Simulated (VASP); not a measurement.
## C: single-point calculation at one volume of an equation of state

System: C (P6/mmm, 2 atoms in the cell).
Method: Kohn-Sham DFT of a periodic cell, LDA, VASP PAW LDA potentials, recommended, no spin polarisation (VASP 6.6.1).

The structure derives from a Materials Project entry. It belongs to a series of runs on one base structure; here: equation of state over the scaled cells.

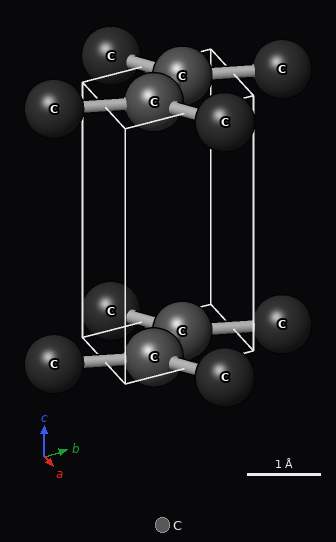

*The structure (ball-and-stick view of the cell of the calculation, seen slightly off an axis; neighbours outside the cell are drawn fainter). An atom can appear more than once, as a periodic image.*

Near neighbours in the periodic cell (some may lie outside the picture): C has 3 C at 1.41 Å.

### INCAR
```
SYSTEM = C
PREC = Accurate
ENCUT = 520
EDIFF = 1E-7
ISMEAR = -1
SIGMA = 0.05
LREAL = .False.
LASPH = .True.
NELM = 80
ALGO = Normal
ISIF = 2
LWAVE = .False.
LCHARG = .False.
GGA = CA
```

### KPOINTS
```
regular mesh
0
Gamma
  10 10 4
  0 0 0
```

### POSCAR
```
C                                       
1.0
    2.4454450592      0.0000000000     -0.0000000000
   -1.2227225296      2.1178175448     -0.0000000000
    0.0000000000     -0.0000000000      3.6399599364
  C             
     2
Direct
     0.6666666667000030    0.3333333332999970    0.0000000000000000
     0.3333333332999970    0.6666666667000030    0.0000000000000000
```

Run on 1 thread of Intel Xeon @ 2.50GHz (Skylake/Cascade Lake), 176 GiB of memory available, shared host.

Command:
```bash
cat potpaw_LDA.64/C/POTCAR > POTCAR
mpirun -np 1 vasp_std > vasp.out
```

### Results in brief

| quantity | value |
| --- | --- |
| outcome | converged |
| space group (tolerance 0.01 Å) | P6/mmm (191) |
| wall time | 24 s |
